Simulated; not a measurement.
# CH₄ (triplet): PBE, revPBE, r2SCAN, PBE0 over a scan of the distance H1–H2 along a hydrogen transfer, cc-pVDZ

How well do these functionals follow the top wave-function level for CH₄ (triplet) over a scan of the distance H1–H2 along a hydrogen transfer?

The runs use an electronic-structure code, Gaussian basis; cc-pVDZ, all electrons in the functionals.

The runs, in order: PBE, revPBE, r2SCAN, PBE0, at 0.693 Å; 0.745 Å; 0.819 Å; 0.893 Å; 0.967 Å; 1.041 Å; 1.115 Å; 1.189 Å; 1.263 Å.

## (1) The geometry

The geometry derives from fragments relaxed apart (PBE0/def2-TZVP) and kept rigid, so it is no stationary point. A hydrogen atom is moved between rigid fragments.

5 atoms, charge 0, spin multiplicity 3.

Atoms are counted from 1 here; the program's logs count them from 0.

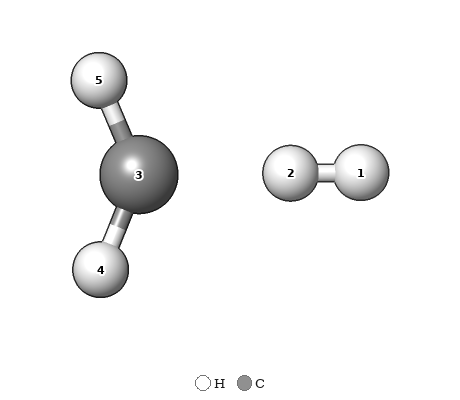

The geometry (hydrogen white, carbon grey); atoms are numbered from 1 in the order of the file.

No dispersion term is added.

The geometry shown and the zero of energy belong to the point 0.745 Å. The yardstick, FCI, and other wave-function levels (R restricted, U unrestricted, valence and pair active spaces) come from earlier runs.

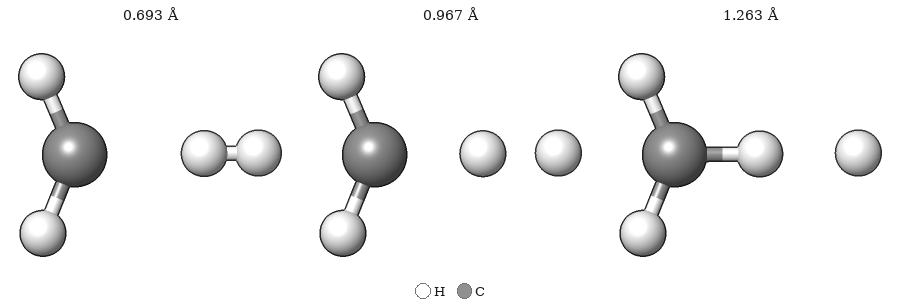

Three points of the scan; sticks are drawn by distance.

## (2) PBE, 0.693 Å

The input, in.yaml:

```yaml
crystal:
  periodic: [false, false, false]
  atoms:
    - {symbol: H, position_ang: [-2.152947, 0.000000, 0.000000]}
    - {symbol: H, position_ang: [-1.459947, 0.000000, 0.000000]}
    - {symbol: C, position_ang: [0.200053, 0.000000, 0.000000]}
    - {symbol: H, position_ang: [0.614521, 0.000000, 0.996161]}
    - {symbol: H, position_ang: [0.614521, 0.000000, -0.996161]}
basis:
  gaussian: {orbitals: cc-pVDZ}
magnetization: {spin_polarized: true, initial_magnetization: 2}
hamiltonian: {xc: {name: PBE}}
output: {orbitals: {seedname: orbitals}}
```

Run with:

```sh
dft run in.yaml --threads 1 --pin off --events-out ev --progress --plain --max-ram 2746MiB --backend cpu
```

The log of the run:

```text
Functional definition: PBE
  name "PBE"
  cite "Perdew, Burke & Ernzerhof, Phys. Rev. Lett. 77, 3865 (1996) doi:10.1103/PhysRevLett.77.3865"
  parent pbe
  parameter kappa = 0.804
  parameter beta = 0.06672455060314922
  exchange = pbe_x(kappa = kappa, mu = beta*pi^2/3)
  correlation = pbe_c(beta = beta)
412 factors; their error is unknown
mean field evaluation 1: about -1093.0432 eV, gradient 1.8e1 eV
mean field evaluation 2: about -1092.6231 eV, gradient 2.0e1 eV
mean field evaluation 4: about -1094.9754 eV, gradient 3.4e-1 eV
mean field evaluation 8: about -1094.9675 eV, gradient 3.8e-3 eV
mean field -1094.96746297 eV, -40.2393120687 hartree, gradient 4.4e-5 eV, S^2 2.006799; 0 other end points of the search recorded, 0 dependent functions left out
reference -1094.96748698 eV, -40.2393129509 hartree; 6, 4 occupied and 28, 30 virtual orbitals, 412 factors
Total energy: -1094.96748698 eV, -40.2393129509 hartree
```

It took 0.49 s on 1 thread of AMD EPYC 7R13, shared host.

From the report: ⟨S²⟩ of the determinant 2.007 (pure triplet: 2.00).

## (3) PBE, 0.745 Å

The input, in.yaml:

```yaml
crystal:
  periodic: [false, false, false]
  atoms:
    - {symbol: H, position_ang: [-2.156214, 0.000000, 0.000000]}
    - {symbol: H, position_ang: [-1.411214, 0.000000, 0.000000]}
    - {symbol: C, position_ang: [0.196786, 0.000000, 0.000000]}
    - {symbol: H, position_ang: [0.611254, 0.000000, 0.996161]}
    - {symbol: H, position_ang: [0.611254, 0.000000, -0.996161]}
basis:
  gaussian: {orbitals: cc-pVDZ}
magnetization: {spin_polarized: true, initial_magnetization: 2}
hamiltonian: {xc: {name: PBE}}
output: {orbitals: {seedname: orbitals}}
```

The command is unchanged.

The log of the run, cut to the lines that bear on the results:

```text
Functional definition: PBE
  name "PBE"
  cite "Perdew, Burke & Ernzerhof, Phys. Rev. Lett. 77, 3865 (1996) doi:10.1103/PhysRevLett.77.3865"
  parent pbe
[...]
412 factors; their error is unknown
[...]
mean field -1095.13264446 eV, -40.2453823762 hartree, gradient 5.5e-5 eV, S^2 2.007459; 0 other end points of the search recorded, 0 dependent functions left out
reference -1095.13266923 eV, -40.2453832866 hartree; 6, 4 occupied and 28, 30 virtual orbitals, 412 factors
Total energy: -1095.13266923 eV, -40.2453832866 hartree
```

Wall time 0.42 s (1 thread of AMD EPYC 7R13, shared host).

From the report: ⟨S²⟩ of the determinant 2.007 (pure triplet: 2.00).

## (4) PBE, 0.819 Å

The input, in.yaml:

```yaml
crystal:
  periodic: [false, false, false]
  atoms:
    - {symbol: H, position_ang: [-2.160863, 0.000000, 0.000000]}
    - {symbol: H, position_ang: [-1.341863, 0.000000, 0.000000]}
    - {symbol: C, position_ang: [0.192137, 0.000000, 0.000000]}
    - {symbol: H, position_ang: [0.606605, 0.000000, 0.996161]}
    - {symbol: H, position_ang: [0.606605, 0.000000, -0.996161]}
basis:
  gaussian: {orbitals: cc-pVDZ}
magnetization: {spin_polarized: true, initial_magnetization: 2}
hamiltonian: {xc: {name: PBE}}
output: {orbitals: {seedname: orbitals}}
```

Launched as before.

The log of the run, cut to the lines that bear on the results:

```text
Functional definition: PBE
  name "PBE"
  cite "Perdew, Burke & Ernzerhof, Phys. Rev. Lett. 77, 3865 (1996) doi:10.1103/PhysRevLett.77.3865"
  parent pbe
[...]
412 factors; their error is unknown
[...]
mean field -1095.24194912 eV, -40.2493992485 hartree, gradient 4.1e-6 eV, S^2 2.008650; 0 other end points of the search recorded, 0 dependent functions left out
reference -1095.24197513 eV, -40.2494002045 hartree; 6, 4 occupied and 28, 30 virtual orbitals, 412 factors
Total energy: -1095.24197513 eV, -40.2494002045 hartree
```

It took 0.37 s on 1 thread of AMD EPYC 7R13, shared host.

From the report: ⟨S²⟩ of the determinant 2.009 (pure triplet: 2.00).

From 0.745 Å: -0.109 eV.

## (5) PBE, 0.893 Å

The input, in.yaml:

```yaml
crystal:
  periodic: [false, false, false]
  atoms:
    - {symbol: H, position_ang: [-2.165513, 0.000000, 0.000000]}
    - {symbol: H, position_ang: [-1.272513, 0.000000, 0.000000]}
    - {symbol: C, position_ang: [0.187487, 0.000000, 0.000000]}
    - {symbol: H, position_ang: [0.601955, 0.000000, 0.996161]}
    - {symbol: H, position_ang: [0.601955, 0.000000, -0.996161]}
basis:
  gaussian: {orbitals: cc-pVDZ}
magnetization: {spin_polarized: true, initial_magnetization: 2}
hamiltonian: {xc: {name: PBE}}
output: {orbitals: {seedname: orbitals}}
```

Same command.

The log of the run, cut to the lines that bear on the results:

```text
Functional definition: PBE
  name "PBE"
  cite "Perdew, Burke & Ernzerhof, Phys. Rev. Lett. 77, 3865 (1996) doi:10.1103/PhysRevLett.77.3865"
  parent pbe
[...]
412 factors; their error is unknown
[...]
mean field -1095.28630081 eV, -40.2510291431 hartree, gradient 4.7e-5 eV, S^2 2.009798; 0 other end points of the search recorded, 0 dependent functions left out
reference -1095.28632809 eV, -40.2510301454 hartree; 6, 4 occupied and 28, 30 virtual orbitals, 412 factors
Total energy: -1095.28632809 eV, -40.2510301454 hartree
```

It took 0.36 s on 1 thread of AMD EPYC 7R13, shared host.

From the report: ⟨S²⟩ of the determinant 2.010 (pure triplet: 2.00).

From 0.745 Å: -0.154 eV.

## (6) PBE, 0.967 Å

The input, in.yaml:

```yaml
crystal:
  periodic: [false, false, false]
  atoms:
    - {symbol: H, position_ang: [-2.170162, 0.000000, 0.000000]}
    - {symbol: H, position_ang: [-1.203162, 0.000000, 0.000000]}
    - {symbol: C, position_ang: [0.182838, 0.000000, 0.000000]}
    - {symbol: H, position_ang: [0.597306, 0.000000, 0.996161]}
    - {symbol: H, position_ang: [0.597306, 0.000000, -0.996161]}
basis:
  gaussian: {orbitals: cc-pVDZ}
magnetization: {spin_polarized: true, initial_magnetization: 2}
hamiltonian: {xc: {name: PBE}}
output: {orbitals: {seedname: orbitals}}
```

The command is unchanged.

The log of the run, cut to the lines that bear on the results:

```text
Functional definition: PBE
  name "PBE"
  cite "Perdew, Burke & Ernzerhof, Phys. Rev. Lett. 77, 3865 (1996) doi:10.1103/PhysRevLett.77.3865"
  parent pbe
[...]
412 factors; their error is unknown
[...]
mean field -1095.32412975 eV, -40.2524193309 hartree, gradient 2.3e-5 eV, S^2 2.010328; 0 other end points of the search recorded, 0 dependent functions left out
reference -1095.32415810 eV, -40.2524203729 hartree; 6, 4 occupied and 28, 30 virtual orbitals, 412 factors
Total energy: -1095.32415810 eV, -40.2524203729 hartree
```

Run time: 0.4 s. Hardware: 1 thread of AMD EPYC 7R13, shared host.

From the report: ⟨S²⟩ of the determinant 2.010 (pure triplet: 2.00).

From 0.745 Å: -0.191 eV.

## (7) PBE, 1.041 Å

The input, in.yaml:

```yaml
crystal:
  periodic: [false, false, false]
  atoms:
    - {symbol: H, position_ang: [-2.174811, 0.000000, 0.000000]}
    - {symbol: H, position_ang: [-1.133811, 0.000000, 0.000000]}
    - {symbol: C, position_ang: [0.178189, 0.000000, 0.000000]}
    - {symbol: H, position_ang: [0.592657, 0.000000, 0.996161]}
    - {symbol: H, position_ang: [0.592657, 0.000000, -0.996161]}
basis:
  gaussian: {orbitals: cc-pVDZ}
magnetization: {spin_polarized: true, initial_magnetization: 2}
hamiltonian: {xc: {name: PBE}}
output: {orbitals: {seedname: orbitals}}
```

The command is unchanged.

The log of the run, cut to the lines that bear on the results:

```text
Functional definition: PBE
  name "PBE"
  cite "Perdew, Burke & Ernzerhof, Phys. Rev. Lett. 77, 3865 (1996) doi:10.1103/PhysRevLett.77.3865"
  parent pbe
[...]
412 factors; their error is unknown
[...]
mean field -1095.38079770 eV, -40.2545018397 hartree, gradient 2.4e-5 eV, S^2 2.009891; 0 other end points of the search recorded, 0 dependent functions left out
reference -1095.38082684 eV, -40.2545029105 hartree; 6, 4 occupied and 28, 30 virtual orbitals, 412 factors
Total energy: -1095.38082684 eV, -40.2545029105 hartree
```

Wall time 0.4 s (1 thread of AMD EPYC 7R13, shared host).

From the report: ⟨S²⟩ of the determinant 2.010 (pure triplet: 2.00).

From 0.745 Å: -0.248 eV.

## (8) PBE, 1.115 Å

The input, in.yaml:

```yaml
crystal:
  periodic: [false, false, false]
  atoms:
    - {symbol: H, position_ang: [-2.179461, 0.000000, 0.000000]}
    - {symbol: H, position_ang: [-1.064461, 0.000000, 0.000000]}
    - {symbol: C, position_ang: [0.173539, 0.000000, 0.000000]}
    - {symbol: H, position_ang: [0.588007, 0.000000, 0.996161]}
    - {symbol: H, position_ang: [0.588007, 0.000000, -0.996161]}
basis:
  gaussian: {orbitals: cc-pVDZ}
magnetization: {spin_polarized: true, initial_magnetization: 2}
hamiltonian: {xc: {name: PBE}}
output: {orbitals: {seedname: orbitals}}
```

Launched as before.

The log of the run, cut to the lines that bear on the results:

```text
Functional definition: PBE
  name "PBE"
  cite "Perdew, Burke & Ernzerhof, Phys. Rev. Lett. 77, 3865 (1996) doi:10.1103/PhysRevLett.77.3865"
  parent pbe
[...]
412 factors; their error is unknown
[...]
mean field -1095.45045587 eV, -40.2570617301 hartree, gradient 2.7e-5 eV, S^2 2.008696; 0 other end points of the search recorded, 0 dependent functions left out
reference -1095.45048551 eV, -40.2570628195 hartree; 6, 4 occupied and 28, 30 virtual orbitals, 412 factors
Total energy: -1095.45048551 eV, -40.2570628195 hartree
```

It took 0.39 s on 1 thread of AMD EPYC 7R13, shared host.

From the report: ⟨S²⟩ of the determinant 2.009 (pure triplet: 2.00).

From 0.745 Å: -0.318 eV.

## (9) PBE, 1.189 Å

The input, in.yaml:

```yaml
crystal:
  periodic: [false, false, false]
  atoms:
    - {symbol: H, position_ang: [-2.184110, 0.000000, 0.000000]}
    - {symbol: H, position_ang: [-0.995110, 0.000000, 0.000000]}
    - {symbol: C, position_ang: [0.168890, 0.000000, 0.000000]}
    - {symbol: H, position_ang: [0.583358, 0.000000, 0.996161]}
    - {symbol: H, position_ang: [0.583358, 0.000000, -0.996161]}
basis:
  gaussian: {orbitals: cc-pVDZ}
magnetization: {spin_polarized: true, initial_magnetization: 2}
hamiltonian: {xc: {name: PBE}}
output: {orbitals: {seedname: orbitals}}
```

The command is unchanged.

The log of the run, cut to the lines that bear on the results:

```text
Functional definition: PBE
  name "PBE"
  cite "Perdew, Burke & Ernzerhof, Phys. Rev. Lett. 77, 3865 (1996) doi:10.1103/PhysRevLett.77.3865"
  parent pbe
[...]
412 factors; their error is unknown
[...]
mean field -1095.49961637 eV, -40.2588683453 hartree, gradient 2.0e-5 eV, S^2 2.007257; 0 other end points of the search recorded, 0 dependent functions left out
reference -1095.49964631 eV, -40.2588694456 hartree; 6, 4 occupied and 28, 30 virtual orbitals, 412 factors
Total energy: -1095.49964631 eV, -40.2588694456 hartree
```

Wall time 0.4 s (1 thread of AMD EPYC 7R13, shared host).

From the report: ⟨S²⟩ of the determinant 2.007 (pure triplet: 2.00).

From 0.745 Å: -0.367 eV.

## (10) PBE, 1.263 Å

The input, in.yaml:

```yaml
crystal:
  periodic: [false, false, false]
  atoms:
    - {symbol: H, position_ang: [-2.188760, 0.000000, 0.000000]}
    - {symbol: H, position_ang: [-0.925760, 0.000000, 0.000000]}
    - {symbol: C, position_ang: [0.164240, 0.000000, 0.000000]}
    - {symbol: H, position_ang: [0.578708, 0.000000, 0.996161]}
    - {symbol: H, position_ang: [0.578708, 0.000000, -0.996161]}
basis:
  gaussian: {orbitals: cc-pVDZ}
magnetization: {spin_polarized: true, initial_magnetization: 2}
hamiltonian: {xc: {name: PBE}}
output: {orbitals: {seedname: orbitals}}
```

Same command.

The log of the run, cut to the lines that bear on the results:

```text
Functional definition: PBE
  name "PBE"
  cite "Perdew, Burke & Ernzerhof, Phys. Rev. Lett. 77, 3865 (1996) doi:10.1103/PhysRevLett.77.3865"
  parent pbe
[...]
412 factors; their error is unknown
[...]
mean field -1095.47044376 eV, -40.2577962715 hartree, gradient 1.4e-5 eV, S^2 2.005970; 0 other end points of the search recorded, 0 dependent functions left out
reference -1095.47047385 eV, -40.2577973776 hartree; 6, 4 occupied and 28, 30 virtual orbitals, 412 factors
Total energy: -1095.47047385 eV, -40.2577973776 hartree
```

It took 0.52 s on 1 thread of AMD EPYC 7R13, shared host.

From the report: ⟨S²⟩ of the determinant 2.006 (pure triplet: 2.00).

From 0.745 Å: -0.338 eV.

## (11) revPBE, 0.693 Å

The input, in.yaml:

```yaml
crystal:
  periodic: [false, false, false]
  atoms:
    - {symbol: H, position_ang: [-2.152947, 0.000000, 0.000000]}
    - {symbol: H, position_ang: [-1.459947, 0.000000, 0.000000]}
    - {symbol: C, position_ang: [0.200053, 0.000000, 0.000000]}
    - {symbol: H, position_ang: [0.614521, 0.000000, 0.996161]}
    - {symbol: H, position_ang: [0.614521, 0.000000, -0.996161]}
basis:
  gaussian: {orbitals: cc-pVDZ}
magnetization: {spin_polarized: true, initial_magnetization: 2}
hamiltonian: {xc: {name: revPBE}}
```

The command is unchanged.

The log of the run, cut to the lines that bear on the results:

```text
Functional definition: revPBE
  name "revPBE"
  cite "Zhang & Yang, Phys. Rev. Lett. 80, 890 (1998) doi:10.1103/PhysRevLett.80.890"
  cite "Perdew, Burke & Ernzerhof, Phys. Rev. Lett. 77, 3865 (1996) doi:10.1103/PhysRevLett.77.3865"
[...]
412 factors; their error is unknown
[...]
mean field -1096.60928659 eV, -40.2996479737 hartree, gradient 4.8e-5 eV, S^2 2.007385; 0 other end points of the search recorded, 0 dependent functions left out
reference -1096.60931633 eV, -40.2996490667 hartree; 6, 4 occupied and 28, 30 virtual orbitals, 412 factors
Total energy: -1096.60931633 eV, -40.2996490667 hartree
```

Wall time 0.39 s (1 thread of AMD EPYC 7R13, shared host).

From the report: ⟨S²⟩ of the determinant 2.007 (pure triplet: 2.00).

## (12) revPBE, 0.745 Å

The input, in.yaml:

```yaml
crystal:
  periodic: [false, false, false]
  atoms:
    - {symbol: H, position_ang: [-2.156214, 0.000000, 0.000000]}
    - {symbol: H, position_ang: [-1.411214, 0.000000, 0.000000]}
    - {symbol: C, position_ang: [0.196786, 0.000000, 0.000000]}
    - {symbol: H, position_ang: [0.611254, 0.000000, 0.996161]}
    - {symbol: H, position_ang: [0.611254, 0.000000, -0.996161]}
basis:
  gaussian: {orbitals: cc-pVDZ}
magnetization: {spin_polarized: true, initial_magnetization: 2}
hamiltonian: {xc: {name: revPBE}}
```

Launched as before.

The log of the run, cut to the lines that bear on the results:

```text
Functional definition: revPBE
  name "revPBE"
  cite "Zhang & Yang, Phys. Rev. Lett. 80, 890 (1998) doi:10.1103/PhysRevLett.80.890"
  cite "Perdew, Burke & Ernzerhof, Phys. Rev. Lett. 77, 3865 (1996) doi:10.1103/PhysRevLett.77.3865"
[...]
412 factors; their error is unknown
[...]
mean field -1096.76327007 eV, -40.3053067621 hartree, gradient 6.1e-5 eV, S^2 2.008093; 0 other end points of the search recorded, 0 dependent functions left out
reference -1096.76330073 eV, -40.3053078888 hartree; 6, 4 occupied and 28, 30 virtual orbitals, 412 factors
Total energy: -1096.76330073 eV, -40.3053078888 hartree
```

It took 0.39 s on 1 thread of AMD EPYC 7R13, shared host.

From the report: ⟨S²⟩ of the determinant 2.008 (pure triplet: 2.00).

## (13) revPBE, 0.819 Å

The input, in.yaml:

```yaml
crystal:
  periodic: [false, false, false]
  atoms:
    - {symbol: H, position_ang: [-2.160863, 0.000000, 0.000000]}
    - {symbol: H, position_ang: [-1.341863, 0.000000, 0.000000]}
    - {symbol: C, position_ang: [0.192137, 0.000000, 0.000000]}
    - {symbol: H, position_ang: [0.606605, 0.000000, 0.996161]}
    - {symbol: H, position_ang: [0.606605, 0.000000, -0.996161]}
basis:
  gaussian: {orbitals: cc-pVDZ}
magnetization: {spin_polarized: true, initial_magnetization: 2}
hamiltonian: {xc: {name: revPBE}}
```

The command is unchanged.

The log of the run, cut to the lines that bear on the results:

```text
Functional definition: revPBE
  name "revPBE"
  cite "Zhang & Yang, Phys. Rev. Lett. 80, 890 (1998) doi:10.1103/PhysRevLett.80.890"
  cite "Perdew, Burke & Ernzerhof, Phys. Rev. Lett. 77, 3865 (1996) doi:10.1103/PhysRevLett.77.3865"
[...]
412 factors; their error is unknown
[...]
mean field -1096.85762910 eV, -40.3087743927 hartree, gradient 4.0e-6 eV, S^2 2.009373; 0 other end points of the search recorded, 0 dependent functions left out
reference -1096.85766129 eV, -40.3087755756 hartree; 6, 4 occupied and 28, 30 virtual orbitals, 412 factors
Total energy: -1096.85766129 eV, -40.3087755756 hartree
```

Wall time 0.46 s (1 thread of AMD EPYC 7R13, shared host).

From the report: ⟨S²⟩ of the determinant 2.009 (pure triplet: 2.00).

From 0.745 Å: -0.094 eV.

## (14) revPBE, 0.893 Å

The input, in.yaml:

```yaml
crystal:
  periodic: [false, false, false]
  atoms:
    - {symbol: H, position_ang: [-2.165513, 0.000000, 0.000000]}
    - {symbol: H, position_ang: [-1.272513, 0.000000, 0.000000]}
    - {symbol: C, position_ang: [0.187487, 0.000000, 0.000000]}
    - {symbol: H, position_ang: [0.601955, 0.000000, 0.996161]}
    - {symbol: H, position_ang: [0.601955, 0.000000, -0.996161]}
basis:
  gaussian: {orbitals: cc-pVDZ}
magnetization: {spin_polarized: true, initial_magnetization: 2}
hamiltonian: {xc: {name: revPBE}}
```

Same command.

The log of the run, cut to the lines that bear on the results:

```text
Functional definition: revPBE
  name "revPBE"
  cite "Zhang & Yang, Phys. Rev. Lett. 80, 890 (1998) doi:10.1103/PhysRevLett.80.890"
  cite "Perdew, Burke & Ernzerhof, Phys. Rev. Lett. 77, 3865 (1996) doi:10.1103/PhysRevLett.77.3865"
[...]
412 factors; their error is unknown
[...]
mean field -1096.88853086 eV, -40.3099100114 hartree, gradient 5.4e-6 eV, S^2 2.010611; 0 other end points of the search recorded, 0 dependent functions left out
reference -1096.88856463 eV, -40.3099112523 hartree; 6, 4 occupied and 28, 30 virtual orbitals, 412 factors
Total energy: -1096.88856463 eV, -40.3099112523 hartree
```

It took 0.39 s on 1 thread of AMD EPYC 7R13, shared host.

From the report: ⟨S²⟩ of the determinant 2.011 (pure triplet: 2.00).

From 0.745 Å: -0.125 eV.

## (15) revPBE, 0.967 Å

The input, in.yaml:

```yaml
crystal:
  periodic: [false, false, false]
  atoms:
    - {symbol: H, position_ang: [-2.170162, 0.000000, 0.000000]}
    - {symbol: H, position_ang: [-1.203162, 0.000000, 0.000000]}
    - {symbol: C, position_ang: [0.182838, 0.000000, 0.000000]}
    - {symbol: H, position_ang: [0.597306, 0.000000, 0.996161]}
    - {symbol: H, position_ang: [0.597306, 0.000000, -0.996161]}
basis:
  gaussian: {orbitals: cc-pVDZ}
magnetization: {spin_polarized: true, initial_magnetization: 2}
hamiltonian: {xc: {name: revPBE}}
```

Same command.

The log of the run, cut to the lines that bear on the results:

```text
Functional definition: revPBE
  name "revPBE"
  cite "Zhang & Yang, Phys. Rev. Lett. 80, 890 (1998) doi:10.1103/PhysRevLett.80.890"
  cite "Perdew, Burke & Ernzerhof, Phys. Rev. Lett. 77, 3865 (1996) doi:10.1103/PhysRevLett.77.3865"
[...]
412 factors; their error is unknown
[...]
mean field -1096.91476091 eV, -40.3108739479 hartree, gradient 3.1e-5 eV, S^2 2.011191; 0 other end points of the search recorded, 0 dependent functions left out
reference -1096.91479605 eV, -40.3108752393 hartree; 6, 4 occupied and 28, 30 virtual orbitals, 412 factors
Total energy: -1096.91479605 eV, -40.3108752393 hartree
```

Run time: 0.57 s. Hardware: 1 thread of AMD EPYC 7R13, shared host.

From the report: ⟨S²⟩ of the determinant 2.011 (pure triplet: 2.00).

From 0.745 Å: -0.151 eV.

## (16) revPBE, 1.041 Å

The input, in.yaml:

```yaml
crystal:
  periodic: [false, false, false]
  atoms:
    - {symbol: H, position_ang: [-2.174811, 0.000000, 0.000000]}
    - {symbol: H, position_ang: [-1.133811, 0.000000, 0.000000]}
    - {symbol: C, position_ang: [0.178189, 0.000000, 0.000000]}
    - {symbol: H, position_ang: [0.592657, 0.000000, 0.996161]}
    - {symbol: H, position_ang: [0.592657, 0.000000, -0.996161]}
basis:
  gaussian: {orbitals: cc-pVDZ}
magnetization: {spin_polarized: true, initial_magnetization: 2}
hamiltonian: {xc: {name: revPBE}}
```

Launched as before.

The log of the run, cut to the lines that bear on the results:

```text
Functional definition: revPBE
  name "revPBE"
  cite "Zhang & Yang, Phys. Rev. Lett. 80, 890 (1998) doi:10.1103/PhysRevLett.80.890"
  cite "Perdew, Burke & Ernzerhof, Phys. Rev. Lett. 77, 3865 (1996) doi:10.1103/PhysRevLett.77.3865"
[...]
412 factors; their error is unknown
[...]
mean field -1096.96190529 eV, -40.3126064718 hartree, gradient 2.4e-5 eV, S^2 2.010735; 0 other end points of the search recorded, 0 dependent functions left out
reference -1096.96194143 eV, -40.3126077999 hartree; 6, 4 occupied and 28, 30 virtual orbitals, 412 factors
Total energy: -1096.96194143 eV, -40.3126077999 hartree
```

It took 0.36 s on 1 thread of AMD EPYC 7R13, shared host.

From the report: ⟨S²⟩ of the determinant 2.011 (pure triplet: 2.00).

From 0.745 Å: -0.199 eV.

(Part 1 of 3 ends here.)
